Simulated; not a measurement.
# Heat capacity of GaGeTe from its phonons

GaGeTe in the trigonal space group R3̄m; a = 4.050 Å and c = 34.913 Å. The phonons behind the curve were computed with PBEsol by density-functional perturbation theory on 3 × 3 × 3 wavevectors (a plane-wave cutoff of 420 eV and 9 × 9 × 9 k-points), at the computed lattice constants.

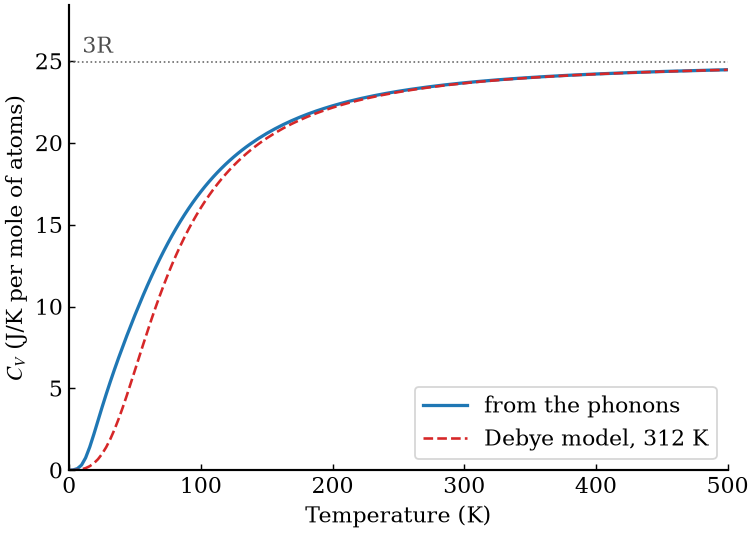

At 300 K the heat capacity is 23.7 J/K per mole of atoms, 95 % of the classical 3R = 24.9. Half of 3R is reached at 66 K and 90 % at 208 K. The highest phonon frequency is 288 cm⁻¹, which corresponds to 415 K: far below that temperature the stiffest modes are hardly excited. The dashed line is a Debye model with 312 K, taken from the second moment of the spectrum. It departs most near 38 K, where it is 3.7 J/K lower than the sum over the computed modes. The calculation is harmonic and at constant volume, so a measured heat capacity at constant pressure lies somewhat higher at high temperature.

Measured cost: 37 s on 1 × NVIDIA GB200 (shared by up to 2 runs) with 16 threads of Arm Neoverse V2, shared host (DFPT phonons, PBEsol, GaGeTe, 6 atoms, k-mesh 9×9×9, cutoff 420 eV, q-mesh 3×3×3).
